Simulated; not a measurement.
## STM study: LiMg(100) (Pmma bulk, the cell from a database of computed structures, not from a measurement, 6 atomic planes (those closer than 0.6 Å count as one), 12 Å, LiMg-terminated)

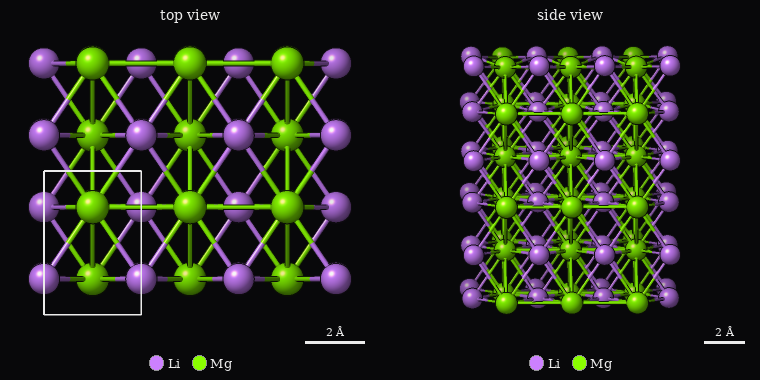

The relaxed structure from above and from the side.

Level of theory: DFT LDA, scalar-relativistic, plane waves, PAW. Cutoff 420 eV, 18 × 12 k-points, Gaussian smearing 0.1 eV, dipole correction. The slab is a cut without reconstruction beyond its cell, at the source's lattice constants, with its lower half held fixed and the rest relaxed. No spin polarisation. The run warns that the functional's potential is rough in the thin density of the vacuum, where the tip is; weak contrasts and barriers may feel it.

Model: Tersoff–Hamann, s-wave tip, no tip–sample forces. Bias windows are sharp sums over the levels of the k mesh.

The calculation's input:

```yaml
crystal:
  lattice:
    - [3.340249, 0.0, 0.0]
    - [0.0, 4.933959, 0.0]
    - [0.0, 0.0, 29.2815622034]
  atoms:
    - { symbol: Li, position: [0.0, 0.742883, 0.2902850586] }
    - { symbol: Mg, position: [0.5, 0.243873, 0.2902850586] }
    - { symbol: Li, position: [0.0, 0.257117, 0.374171029] }
    - { symbol: Mg, position: [0.5, 0.756127, 0.374171029] }
    - { symbol: Li, position: [0.0, 0.742883, 0.4580570097] }
    - { symbol: Mg, position: [0.5, 0.243873, 0.4580570097] }
    - { symbol: Li, position: [0.0, 0.2455094741, 0.5392321574] }
    - { symbol: Mg, position: [0.5, 0.745337962, 0.5380934816] }
    - { symbol: Li, position: [0.0, 0.7486220093, 0.6164730554] }
    - { symbol: Mg, position: [0.5, 0.2487205433, 0.6213171118] }
    - { symbol: Li, position: [0.0, 0.2486216211, 0.7048949048] }
    - { symbol: Mg, position: [0.5, 0.7483542428, 0.6941248383] }
basis:
  ecutwfc: 420.0
  fft_grid_basis: typed
kpoints:
  mp_grid: { grid: [18, 12, 1] }
hamiltonian:
  xc: lda
  pseudopotentials: { kind: paw }
scf:
  occupations: { method: gaussian, width: 0.1 }
output:
  forces: true
  eigenvalues: true
  band_densities:
    - { e_range: [-2.0, -1.0] }
    - { e_range: [-1.0, -0.5] }
    - { e_range: [-0.5, -0.25] }
    - { e_range: [-0.25, 0.0] }
    - { e_range: [0.0, 0.25] }
    - { e_range: [0.25, 0.5] }
    - { e_range: [0.5, 1.0] }
    - { e_range: [1.0, 1.5] }
  band_residual_tolerance: 1.0e-05
  write_potential: true
  elf: true
  write_density: true
  volumetric_format: npy
efield:
  axis: 3
  dipole_correction: true
  ramp_width: 0.04
checkpoint:
  read: start.run
  write: ck
  compress: false
  write_wavefunctions: false
  write_every: 100000
```

Command:

```sh
dft run input.yaml --threads 1 --pin off --max-ram 2211MiB --backend cpu --events-out ev --progress --plain --runs-dir out
```

Cost without the relaxation before it: 7.3 min on 1 thread of Arm Neoverse N1, with other jobs on the host, peak memory 1.3 GiB.

Part 1: Approach curves

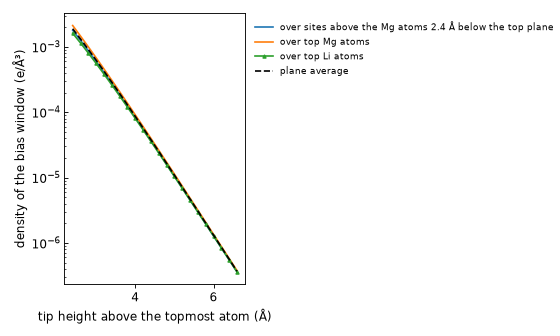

Approach curves over this surface at a sample bias of −1.00 V.

Question: Estimate the decay constant and the apparent barrier, and compare with the vacuum level, which the run puts 3.71 eV above zero bias.

Answer: Near 4 Å the plane average falls as exp(−2.03 z/Å), a factor of 7.6 per ångström, which gives an apparent barrier of 3.9 eV (0.952 eV Å² times the slope squared). The apparent barrier is close to 3.71 eV. At 4 Å the 0.25 eV of states nearest the highest filled state carry 43 % of the density.

Part 2: States by depth

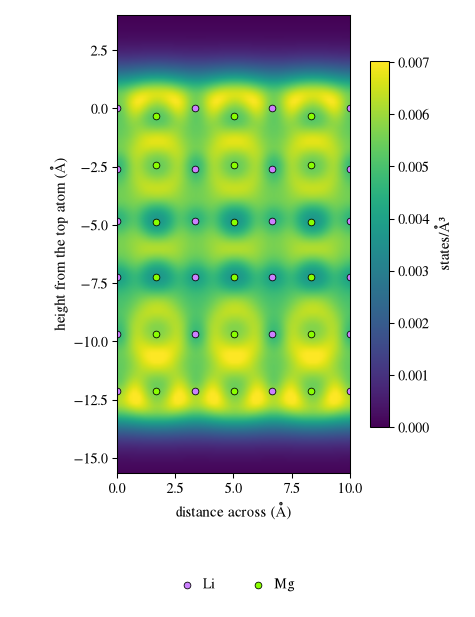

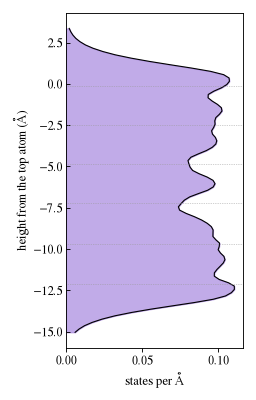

Density of all states between −0.25 and 0.00 eV (zero: the Fermi level) of this surface: side view, averaged along the second cell vector, and the full density summed over planes, the part near the nuclei included (dotted lines mark the atomic planes).

The first picture shows the smooth PAW orbitals' density alone; the shares below count all of it.

Question: How is this energy window spread over the atomic planes?

Answer: The window holds 1.5 states per cell. Shares by plane (space cut midway between planes), top to bottom: LiMg 20 %, LiMg 16 %, LiMg 14 %, LiMg 13 %, LiMg 17 %, LiMg 20 %; the outer planes' shares include the vacuum, and density in a gap between layers is shared out between the planes on either side.

Part 3: Bias series

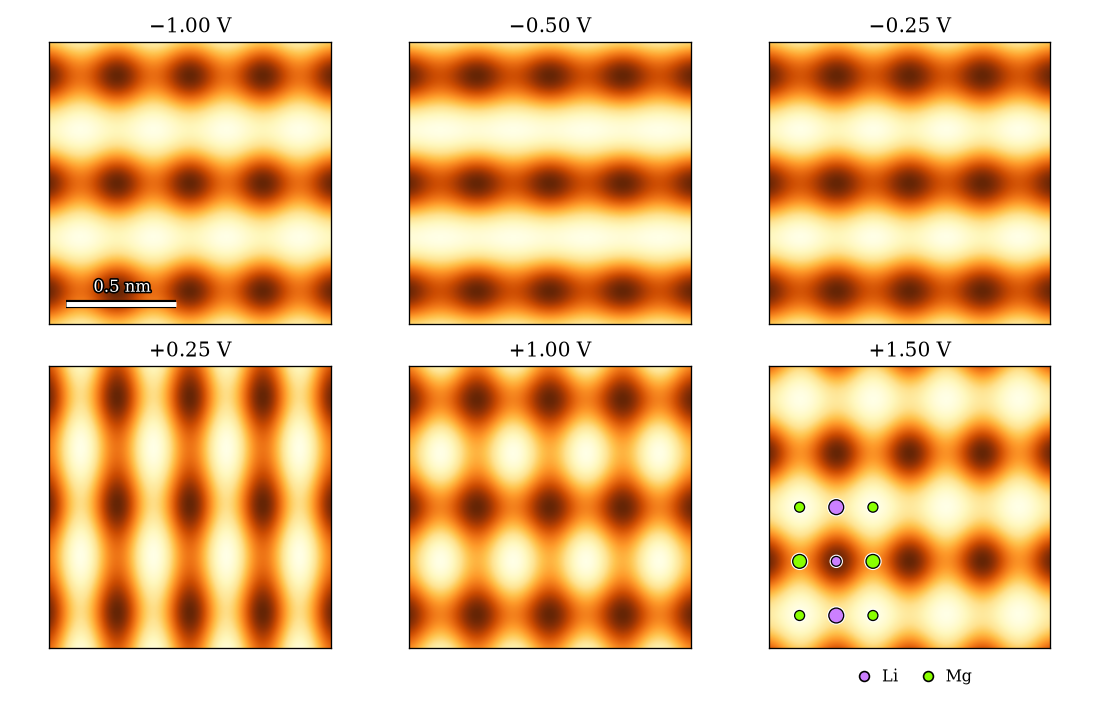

Constant-current images of this surface at 6 sample biases, each on its own colour scale; the last has the atoms seen from above drawn over one corner (deeper ones smaller).

Question: How do the images change with bias?

Answer:
```json
{"bias": "−1.00 V", "set point (e/Å³)": "6.2 × 10⁻⁴", "corrugation": "10 pm", "brightest over": "top Mg atoms"}
{"bias": "−0.50 V", "set point (e/Å³)": "4.3 × 10⁻⁴", "corrugation": "14 pm", "brightest over": "top Mg atoms and sites above the Li atoms 2.6 Å below the top plane"}
{"bias": "−0.25 V", "set point (e/Å³)": "2.5 × 10⁻⁴", "corrugation": "14 pm", "brightest over": "top Mg atoms"}
{"bias": "+0.25 V", "set point (e/Å³)": "3.3 × 10⁻⁴", "corrugation": "5 pm", "brightest over": "top Mg atoms"}
{"bias": "+1.00 V", "set point (e/Å³)": "1.1 × 10⁻³", "corrugation": "8 pm", "brightest over": "top Mg atoms"}
{"bias": "+1.50 V", "set point (e/Å³)": "1.6 × 10⁻³", "corrugation": "11 pm", "brightest over": "sites above the Mg atoms 2.4 Å below the top plane"}
```

The slab has states at the Fermi level, so this model gives a current down to small biases. Its work function (top face) is 3.71 eV.

The weakest contrasts here depend on the k mesh and on the tip.
